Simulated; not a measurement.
**Where V_F puts its levels in the gap of MgF2 (P4_2/mnm)**

Aim: at which Fermi levels does V_F in MgF2 (P4_2/mnm) change its charge? The model is a cell of 72 host atoms with 1 F taken out.

Main program and level: unnamed code; place-levels on PBEsol runs: charge-transition levels and formation energies with image-charge correction and potential alignment at the atomic sites; PAW set soft_1.

### 1. Set-up

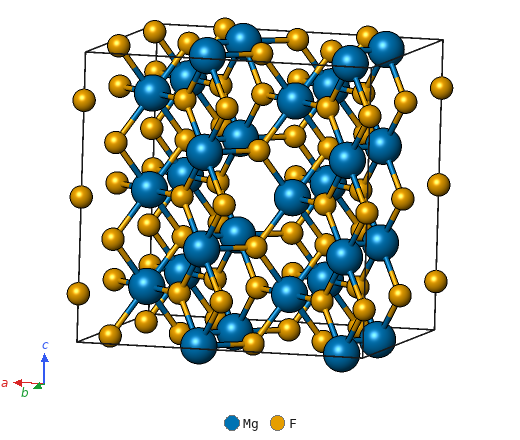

The starting structure, seen from a free direction (magnesium blue, fluorine orange). Bonds to atoms that aren't drawn are left out. Some periodic images of atoms are drawn too.

The cell holds 71 atoms: 24 Mg and 47 F. Its edges and angles: a = 9.279 Å, b = 9.279 Å, c = 9.191 Å, α = 90.0°, β = 90.0°, γ = 90.0°. It derives from MgF2 (space group P4_2/mnm). Nearest the centre at fractional (0.402, 0.598, 0.500): Mg25 at 1.99 Å, Mg61 at 2.00 Å, Mg67 at 2.00 Å, F47 at 2.58 Å, F70 at 2.82 Å, F64 at 2.82 Å, F9 at 2.82 Å, F15 at 2.82 Å.

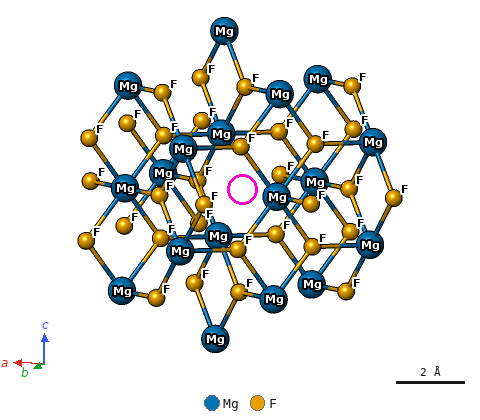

The atoms within 5 Å of the centre. A ring marks the centre wherever it is empty.

Screening for the image-charge correction: ε∞ = (2.03, 2.03, 2.06), ε0 = (5.73, 5.73, 4.84), from a response run on this crystal (DFPT, PBEsol) at that run's own cell.

The cell's shortest repeat is 9.2 Å.

### 2. Charge states

A transition level is the Fermi level at which two charge states cost the same, so each charge needs its own total energy, at its own relaxed structure.

Each atom starts 0.05 Å or so off its site in a random direction: a symmetric start keeps its symmetry, and would miss off-centre moves and Jahn–Teller distortions. Forces are taken at one point at (¼, ¼, ¼). The cell holds 1 electron more than the neutral one, with a uniform background that keeps it neutral on the whole.

The sampling was tested on the host first: at the k-points planned (1x1x1 shifted 0.25 0.25 0.25) its energy lies 0.000 eV an atom from the dense-mesh value, under the bound of 0.02 eV set for this test; that bounds the host's error, not the defect's.

One of the inputs; charge, spin and start change from state to state.

The input, qm1.relax/input.yaml:

```yaml
crystal:
  lattice:
    - [9.27873723, 0.0, 0.0]
    - [0.0, 9.27873723, 0.0]
    - [0.0, 0.0, 9.19092355]
  atoms:
    - { symbol: Mg, position: [0.25, 0.25, 0.16666667] }
    - { symbol: Mg, position: [0.0, 0.0, 0.0] }
[... 4 atom lines left out ...]
    - { symbol: Mg, position: [0.25, 0.25, 0.5] }
[... 1 atom line left out ...]
    - { symbol: F, position: [0.34826869, 0.34826869, 0.33333333] }
[... 2 atom lines left out ...]
    - { symbol: F, position: [0.09826869, 0.40173131, 0.5] }
[... 2 atom lines left out ...]
    - { symbol: F, position: [0.34826869, 0.34826869, 0.66666667] }
[... 3 atom lines left out ...]
    - { symbol: Mg, position: [0.25, 0.75, 0.16666667] }
[... 2 atom lines left out ...]
    - { symbol: F, position: [0.40173131, 0.59826869, 0.16666667] }
[... 2 atom lines left out ...]
    - { symbol: Mg, position: [0.25, 0.75, 0.5] }
[... 1 atom line left out ...]
    - { symbol: F, position: [0.34826869, 0.84826869, 0.33333333] }
    - { symbol: F, position: [0.15173131, 0.65173131, 0.33333333] }
[... 1 atom line left out ...]
    - { symbol: Mg, position: [0.25, 0.75, 0.83333333] }
[... 1 atom line left out ...]
    - { symbol: F, position: [0.34826869, 0.84826869, 0.66666667] }
    - { symbol: F, position: [0.40173131, 0.59826869, 0.83333333] }
    - { symbol: F, position: [0.15173131, 0.65173131, 0.66666667] }
[... 12 atom lines left out ...]
    - { symbol: F, position: [0.59826869, 0.40173131, 0.5] }
[... 12 atom lines left out ...]
    - { symbol: Mg, position: [0.75, 0.75, 0.5] }
    - { symbol: Mg, position: [0.5, 0.5, 0.33333333] }
[... 2 atom lines left out ...]
    - { symbol: F, position: [0.65173131, 0.65173131, 0.33333333] }
    - { symbol: F, position: [0.59826869, 0.90173131, 0.5] }
[... 1 atom line left out ...]
    - { symbol: Mg, position: [0.5, 0.5, 0.66666667] }
[... 2 atom lines left out ...]
    - { symbol: F, position: [0.65173131, 0.65173131, 0.66666667] }
    - { symbol: F, position: [0.59826869, 0.90173131, 0.83333333] }
  host:
    repeats: [2, 2, 3]
    atoms:
      - { symbol: Mg, position: [0.5, 0.5, 0.5] }
      - { symbol: Mg, position: [0.0, 0.0, 0.0] }
      - { symbol: F, position: [0.69653738, 0.69653738, 0.0] }
      - { symbol: F, position: [0.80346262, 0.19653738, 0.5] }
      - { symbol: F, position: [0.30346262, 0.30346262, 0.0] }
      - { symbol: F, position: [0.19653738, 0.80346262, 0.5] }
total_charge: -1
basis:
  ecutwfc: 420
  xc_grid: 2
hamiltonian:
  xc: pbesol
  pseudopotentials: { kind: paw, paw: { folder: soft_1 }, xc_functional: pbe }
kpoints:
  mp_grid: { grid: [1, 1, 1], shift: [0.25, 0.25, 0.25] }
scf:
  occupations: { method: fixed }
  max_iter: 100
output:
  forces: true
  charged_corrections:
    epsilon: [2.03, 2.03, 2.06]
    static_epsilon: [5.73, 5.73, 4.84]
    defect_position: [0.401731, 0.598269, 0.5]
relax:
  f_tol: 0.02
  max_steps: 80
  random_displacement: { amplitude: 0.05, seed: 1043 }
checkpoint:
  write: "../qm1.relax.run"
  compress: false
  write_wavefunctions: true
  write_every: 100000
```

Command:

```
$ dft run input.yaml --threads 4 --pin off --max-ram 7536MiB --backend cpu --events-out ev --progress --plain --runs-dir out
```

Defect states can disperse in a cell of this size, so the energy is taken again at a 2×2×2 shifted mesh, on the relaxed structure.

The run of this state that the levels use, under PBEsol:

The input, qm1.point/input.yaml:

```yaml
crystal:
  checkpoint: "../qm1.relax.run"
  host: checkpoint
total_charge: -1
basis:
  ecutwfc: 420
  xc_grid: 2
hamiltonian:
  xc: pbesol
  pseudopotentials: { kind: paw, paw: { folder: soft_1 }, xc_functional: pbe }
kpoints:
  mp_grid: { grid: [2, 2, 2], shift: [0.5, 0.5, 0.5] }
scf:
  occupations: { method: fermi_dirac, width: 0.01 }
  max_iter: 100
output:
  forces: true
  eigenvalues: true
  charged_corrections:
    epsilon: [2.03, 2.03, 2.06]
    static_epsilon: [5.73, 5.73, 4.84]
    defect_position: [0.401731, 0.598269, 0.5]
  eigenstates: { localisation: true }
  populations: true
  band_densities: [{ bands: [v1, v1] }, { bands: [c1, c1] }]
  write_density: true
  write_potential: true
  volumetric_format: npy
  elf: true
checkpoint:
  read: "../qm1.relax.run"
  write: "../qm1.point.run"
  compress: false
  write_wavefunctions: false
  write_every: 100000
```

Relaxations under PBEsol at one point at (¼, ¼, ¼); times on 4 threads of Arm Neoverse V1, shared host:

```tsv
charge	moment (μB)	occupations	outcome	steps	largest displacement against the far atoms (Å)	time
−1	0	fixed	converged	6	0.28	99 s
0	1	fixed	converged	4	0.02	2.1 min
+1	0	fixed	converged	5	0.25	88 s
```

Single points under PBEsol at a 2×2×2 shifted mesh; times on 4 threads of Arm Neoverse V1, shared host:

```tsv
charge	moment (μB)	occupations	outcome	time
−1	0	fermi-dirac	converged	1.9 min
0	1	fermi-dirac	converged	3.7 min
+1	0	fermi-dirac	converged	91 s
```

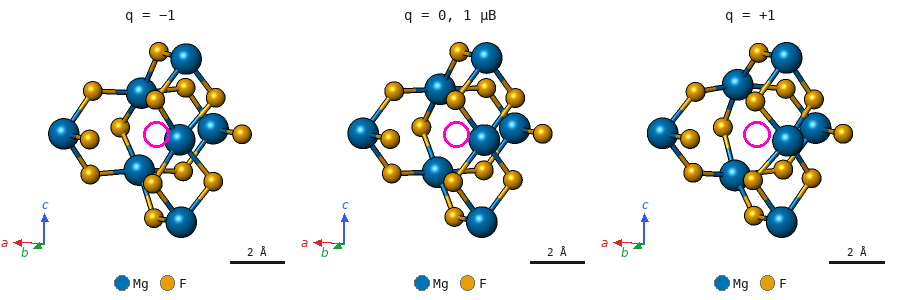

The structures near the centre after relaxation with PBEsol, by charge. A ring marks the centre wherever it is empty.

Distances (Å) from the ideal centre to the nearest atoms after relaxation with PBEsol:

```tsv
charge	moment (μB)	1.	2.	3.	4.	5.	6.
−1	0	Mg 1.71	Mg 1.85	Mg 1.85	F 2.62	F 2.88	F 2.88
0	1	Mg 1.99	Mg 2.01	Mg 2.02	F 2.56	F 2.81	F 2.82
+1	0	Mg 2.24	Mg 2.25	Mg 2.25	F 2.45	F 2.72	F 2.72
```

### 3. Levels against the band edges, PBEsol

A charged cell interacts with its images and the background, and its potential has another zero than the host's. place-levels removes the first by a point-charge model, screened by the static dielectric constant since the ions have relaxed around the charge, and the second by comparing potentials at atoms far from the defect.

The host is a run of the defect-free crystal in the same cutoffs, grids and k-points, so that basis and sampling errors cancel in part in the differences. Its band edges come from a run of the primitive cell that searches the zone for them. The host is run in a cell of 18 atoms on a matching mesh. Chemical potentials are energies per atom of F (F2 molecule), run with the same functional and cutoff.

The input, levels.point.yaml:

```yaml
host:
  run: host.point.run
  levels_from: { run: edges.point.run }
states: [qm1.point.run, q0_M1.point.run, qp1.point.run]
geometry_from:
  qm1.point.run: qm1.relax.run
  q0_M1.point.run: q0_M1.relax.run
  qp1.point.run: qp1.relax.run
  host.point.run: host.relax.run
chemical_potentials:
  F:
    energy: -797.650638
    dataset: "<sha256 of the dataset>"
epsilon: [2.03, 2.03, 2.06]
static_epsilon: [5.73, 5.73, 4.84]
vertical:
  - { from: qm1.point.run, to: qm1.point_neutral.run }
  - { from: qp1.point.run, to: qp1.point_neutral.run }
```

Command:

```
$ dft place-levels levels.point.yaml -- --threads 4 --pin off --max-ram 7536MiB
```

Numbers of over 12 decimals in the logs are rounded to 6 here.

What it wrote:

```text
[... repeated set-up lines and file paths are left out, and long positions are rounded to six places ...]
(+1/0) 5.297 eV above the valence edge, 1.590 eV under the conduction edge
(0/-1) 6.316 eV above the valence edge, 0.571 eV under the conduction edge
formation energy of charge +1: +1.482 eV with the Fermi level at the valence edge
formation energy of charge 0: +6.779 eV with the Fermi level at the valence edge
formation energy of charge -1: +13.095 eV with the Fermi level at the valence edge
vertical -1 to 0: no energy, since no alignment is typed
  the change from vertical[0].from (qm1.point.run) to vertical[0].to (qm1.point_neutral.run): by its potential at epsilon [2.03, 2.03, 2.06] it stands at 0.399 0.600 0.500, with an rms radius of about 1.9 Å (1.1 1.1 1.1 Å across the planes of the cell's [...]
vertical +1 to 0: no energy, since no alignment is typed
  the change from vertical[1].from (qp1.point.run) to vertical[1].to (qp1.point_neutral.run): by its potential at epsilon [2.03, 2.03, 2.06] it stands at 0.406 0.594 0.500, with an rms radius of about 2.6 Å (1.5 1.5 1.5 Å across the planes of the cell's [...]
  edges by pbesol of host.levels_from (edges.point.run), its mesh sampled to repeats of 27.57 Å (the valence edge +0.099 eV and the conduction edge -0.585 eV from those of the host's own run), gap 6.887 eV; the host is sampled to repeats of 26.12 Å
  the defect's cells are sampled to repeats of 26.12 Å, like sampling
  charge +1: -83633.8441 eV with its correction of +0.291 eV, at epsilon [5.73, 5.73, 4.84], aligned at sites: -0.1155 eV, mean over 39 atomic sites at or beyond 4.60 Å from the defect at [0.4017, 0.5983, 0.5000], with +0.000000 for the charge's moments and [...]
  charge 0: +0.000 eV for its dipole among its images, +0.000 omitted
  charge -1: -83617.8213 eV with its correction of +0.448 eV, at epsilon [5.73, 5.73, 4.84], aligned at sites: -0.0414 eV, mean over 39 atomic sites at or beyond 4.60 Å from the defect at [0.4017, 0.5983, 0.5000], with +0.000000 for the charge's moments and [...]
  of states[2] (qp1.point.run): its displacements don't fall off away from the defect: farther atoms stand 0.047 Å off the host's places. [...]
  of states[1] (q0_M1.point.run): stability_check_not_made
  of states[0] (qm1.point.run): its displacements don't fall off away from the defect: farther atoms stand 0.029 Å off the host's places. [...]
  of vertical[0].from (qm1.point.run): its displacements don't fall off away from the defect: farther atoms stand 0.029 Å off the host's places. [...]
  of vertical[0].to (qm1.point_neutral.run): its displacements don't fall off away from the defect: farther atoms stand 0.029 Å off the host's places. [...]
  of vertical[1].from (qp1.point.run): its displacements don't fall off away from the defect: farther atoms stand 0.047 Å off the host's places. [...]
  of vertical[1].to (qp1.point_neutral.run): its displacements don't fall off away from the defect: farther atoms stand 0.047 Å off the host's places. [...]
```

Wall time 0.39 s (4 threads of Arm Neoverse V1, shared host).

Under PBEsol the gap is 6.89 eV, (+1/0) 5.30, (0/−1) 6.32 eV.

Levels between the charges placed, in eV above the valence top:

```tsv
	gap (eV)	(+1/0)	(0/−1)
PBEsol	6.89	5.30	6.32
```

Corrections by state:

```tsv
charge	moment (μB)	image terms and alignment (eV)	band filling (eV)	ε used	over the lowest of its charge, as the program ranks them, band filling apart (eV)
+1	0.0	0.291	-	principal values (4.84, 5.73, 5.73)	0.000
0	1.0	0.000	-	-	0.000
−1	0.0	0.448	-	principal values (4.84, 5.73, 5.73)	0.000
```

The charged structures listed were also run neutral, and place-levels reads from each pair, by the potential or the spins, how wide the charge is by which they differ; that can be the carrier of either run.

```tsv
charge	rms radius (Å)	spread where it is widest against the cell (Å)	wide from (Å)	reading
+1	2.6	1.51	1.59	narrow
−1	1.9	1.10	1.59	narrow
```

The neutral runs of these pairs need not share the spin of the lowest neutral state, and very wide values only mean spread over the cell.

From the program's caveats on the states, each cut to its opening words:

- charge +1: its displacements don't fall off away from the defect: farther atoms stand 0.047 Å off the host's places
- charge 0 (1 μB): flagged: stability check not made
- charge −1: its displacements don't fall off away from the defect: farther atoms stand 0.029 Å off the host's places

The host's formation energy from the elements is -3.531 eV per atom; it sets how far the chemical potentials can move.

Limit set by the element alone; other compounds of these elements are not counted. Chemical potentials from the elements' reference states: F 0.00 eV, Mg -10.59 eV. Formation energy by charge state (F-rich; gap 6.89 eV):

```tsv
charge	at valence top (eV)	at conduction bottom (eV)	correction included (eV)
+1	1.48	8.37	0.29
0	6.78	6.78	0.00
−1	13.10	6.21	0.45
```

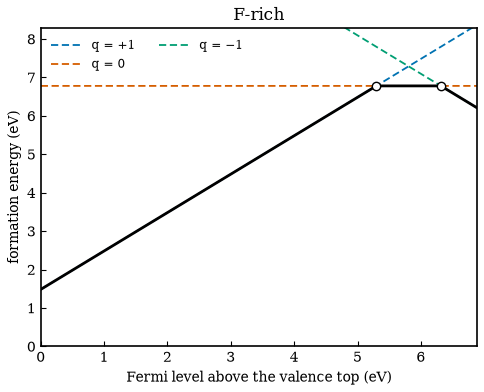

Formation energy against Fermi level; the thick line follows the lowest charge state and circles mark the transition levels.

Limit set by the element alone; other compounds of these elements are not counted. Chemical potentials from the elements' reference states: Mg 0.00 eV, F -5.30 eV. Formation energy by charge state (Mg-rich; gap 6.89 eV):

```tsv
charge	at valence top (eV)	at conduction bottom (eV)	correction included (eV)
+1	-3.81	3.07	0.29
0	1.48	1.48	0.00
−1	7.80	0.91	0.45
```

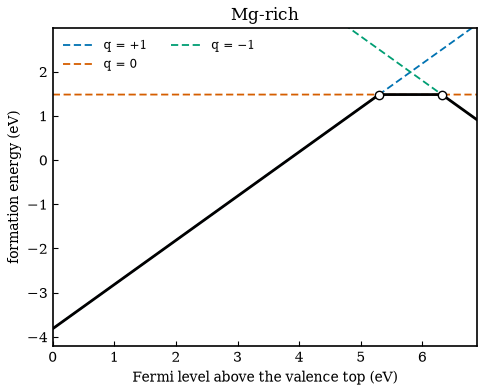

Formation energy against Fermi level; the thick line follows the lowest charge state and circles mark the transition levels.

The charge transition levels (eV, zero at the valence-band top of the host):

```tsv
	conduction bottom	valence top
V_F	6.89	0.00
```

```tsv
	level	energy (eV)
V_F	(+1/0)	5.30
V_F	(0/−1)	6.32
```

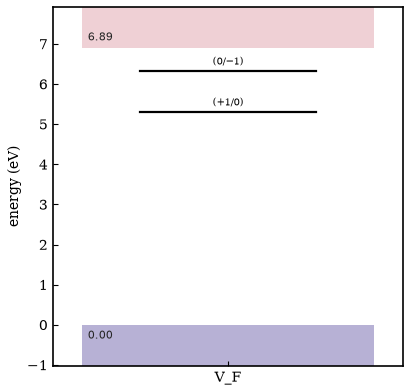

Charge transition levels. Shaded: valence and conduction bands.

### 4. The same at the relaxations' own k-points

The relaxations' own energies give the levels at their sampling, for comparison.

The input, levels.relax_mesh.yaml:

```yaml
host:
  run: host.relax.run
  levels_from: { run: edges.relax.run }
states: [qm1.relax.run, q0_M1.relax.run, qp1.relax.run]
chemical_potentials:
  F:
    energy: -797.650638
    dataset: "<sha256 of the dataset>"
```

Command:

```
$ dft place-levels levels.relax_mesh.yaml -- --threads 4 --pin off --max-ram 7536MiB
```

What it wrote:

```text
(+1/0) 5.297 eV above the valence edge, 1.591 eV under the conduction edge
(0/-1) 6.315 eV above the valence edge, 0.572 eV under the conduction edge
formation energy of charge +1: +1.482 eV with the Fermi level at the valence edge
formation energy of charge 0: +6.779 eV with the Fermi level at the valence edge
formation energy of charge -1: +13.094 eV with the Fermi level at the valence edge
  edges by pbesol of host.levels_from (edges.relax.run), its mesh sampled to repeats of 27.57 Å (the valence edge +0.099 eV and the conduction edge -0.585 eV from those of the host's own run), gap 6.887 eV; the host is sampled to repeats of 13.06 Å
[... the lines on each state left out ...]
```

It took 0.15 s on 4 threads.

Levels between neighbouring charges, in eV above the valence top:

```tsv
	gap (eV)	(+1/0)	(0/−1)
one point at (¼, ¼, ¼)	6.89	5.30	6.32
a 2×2×2 shifted mesh	6.89	5.30	6.32
```

Going from one point at (¼, ¼, ¼) to a 2×2×2 shifted mesh moves the levels that carry no band-filling term by up to 0.00 eV and formation energies against the elements by up to 0.00 eV.

### 5. place-levels, r2SCAN

r2SCAN on the same structure is run to see how far the result rests on the functional, though not on the errors that semilocal functionals share; the sampling changes too, to one point at (¼, ¼, ¼), so differences hold both changes.

The input, qm1.r2scan/input.yaml:

```yaml
crystal:
  checkpoint: "../qm1.relax.run"
  host: checkpoint
total_charge: -1
basis:
  ecutwfc: 500
  xc_grid: 2
hamiltonian:
  xc: r2scan
  pseudopotentials: { kind: paw, paw: { folder: soft_1 } }
kpoints:
  mp_grid: { grid: [1, 1, 1], shift: [0.25, 0.25, 0.25] }
scf:
  occupations: { method: fermi_dirac, width: 0.01 }
  max_iter: 100
output:
  forces: true
  eigenvalues: true
  charged_corrections:
    epsilon: [2.03, 2.03, 2.06]
    static_epsilon: [5.73, 5.73, 4.84]
    defect_position: [0.401731, 0.598269, 0.5]
checkpoint:
  write: "../qm1.r2scan.run"
  compress: false
  write_wavefunctions: false
  write_every: 100000
```

It took 44 s on 4 threads; peak memory 2.1 GiB.

The input, levels.r2scan.yaml:

```yaml
host:
  run: host.r2scan.run
states: [qm1.r2scan.run, q0_M1.r2scan.run, qp1.r2scan.run]
geometry_from:
  qm1.r2scan.run: qm1.relax.run
  q0_M1.r2scan.run: q0_M1.relax.run
  qp1.r2scan.run: qp1.relax.run
  host.r2scan.run: host.relax.run
chemical_potentials:
  F:
    energy: -806.862156
    dataset: "<sha256 of the dataset>"
```

Command:

```
$ dft place-levels levels.r2scan.yaml -- --threads 4 --pin off --max-ram 7536MiB
```

What it wrote:

```text
(+1/0) 5.820 eV above the valence edge, 2.164 eV under the conduction edge
(0/-1) 7.124 eV above the valence edge, 0.860 eV under the conduction edge
formation energy of charge +1: +1.459 eV with the Fermi level at the valence edge
formation energy of charge 0: +7.279 eV with the Fermi level at the valence edge
formation energy of charge -1: +14.403 eV with the Fermi level at the valence edge
  edges by r2scan, gap 7.984 eV; the host is sampled to repeats of 13.06 Å
[... the lines on each state left out ...]
```

Elapsed: 0.21 s, on 4 threads.

Under r2SCAN the gap is 7.98 eV, (+1/0) 5.82, (0/−1) 7.12 eV.

### 6. What a wrong or other choice does

In this try the input is made faulty on purpose, to show what that does.

A choice is tested by changing it alone.

levels.try1.yaml is levels.point.yaml with these lines changed:

```diff
-epsilon: [2.03, 2.03, 2.06]
-static_epsilon: [5.73, 5.73, 4.84]
+epsilon: 1.0001
+static_epsilon: 1.0001
```

Command:

```
$ dft place-levels levels.try1.yaml -- --threads 4 --pin off --max-ram 7536MiB
```

What it wrote:

```text
(+1/0) 4.103 eV above the valence edge, 2.784 eV under the conduction edge
(0/-1) 7.352 eV above the valence edge (+7.507 eV without the band-filling correction), in the conduction band
formation energy of charge +1: +2.676 eV with the Fermi level at the valence edge
formation energy of charge 0: +6.779 eV with the Fermi level at the valence edge
formation energy of charge -1: +14.132 eV with the Fermi level at the valence edge
vertical -1 to 0: no energy, since no alignment is typed
vertical +1 to 0: no energy, since no alignment is typed
[...]
[... the lines on each state left out ...]
```

Wall time 0.36 s (4 threads of Arm Neoverse V1, shared host).

The change: no screening of the image charge.

Levels in eV above the valence top; the changed ones are not the defect's:

```tsv
	gap (eV)	(+1/0)	(0/−1)
changed	6.89	4.10	7.35
as set up	6.89	5.30	6.32
```

The largest shift is 1.19 eV, band-filling terms included.

### 7. The ladder

Levels between neighbouring charges, in eV above each run's own valence top:

```tsv
	gap (eV)	(+1/0)	(0/−1)	CPU time a state at this stage (restarts are quicker than cold starts)
PBEsol, 2×2×2 shifted mesh	6.89	5.30	6.32	9.2 min
r2SCAN on PBEsol structures, (¼, ¼, ¼)	7.98	5.82	7.12	4.6 min
```

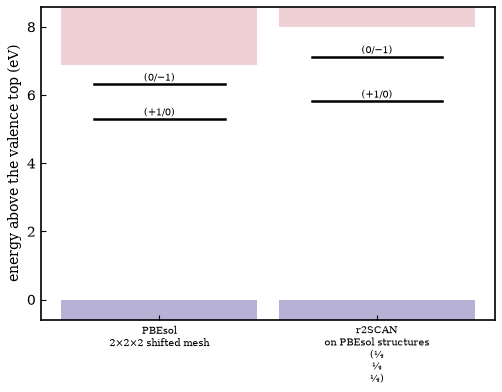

Levels between stable charges at each rung, each against its own band edges (shaded).

### 8. What came out

| Item | Value |
| --- | --- |
| gap of the host | 6.89 eV (PBEsol) |
| level (plus 1/0) | 5.30 eV above the valence top |
| level (0/minus 1) | 6.32 eV above the valence top |
| lowest of the charges placed, just above the valence top (0.02 eV) | +1 |
| lowest of the charges placed, just below the conduction bottom (0.02 eV) | −1 |
| lowest formation energy at mid-gap of the charges run, F-rich | 4.93 eV |
| lowest formation energy at mid-gap of the charges run, Mg-rich | -0.37 eV |

In words: Of the charges placed (−1, 0 and +1), the lowest changes at 5.30 eV (+1/0) and 6.32 eV (0/−1) above the valence top, in a gap of 6.89 eV. Charges above +1 and below −1 were not placed, so these runs say nothing of levels that involve them. States placed: +1 at 0 μB; 0 at 1 μB; −1 at 0 μB. Other spin states or structures, where not listed, weren't placed. Going from one point at (¼, ¼, ¼) to a 2×2×2 shifted mesh moves the levels that carry no band-filling term by up to 0.00 eV and formation energies against the elements by up to 0.00 eV. Limits: PBEsol makes the gap too small and tends to spread out bound carriers; where a gas molecule sets a chemical potential or the host's formation energy, its binding is uncorrected.

[Logs are printed without paths, hosts, clocks, repeated set-up lines and the standing remarks that a program may print on its own settings, such as how far it seeks lower states.]

[Hosts, paths, dates, database ids (printed as entryN), source tags and the programs' standing remarks are cut or masked in the printed files.]

[Where a table of states has a column of steps, it counts the stored structures, which are thinned; the runs took as many ionic steps or more.]

[A defect's name tells the site on which it was built; relaxed atoms can leave that site.]

[For some hosts the program warned that the k-mesh of the response run may be too coarse for force constants and the static dielectric constant; such warnings are not shown here.]
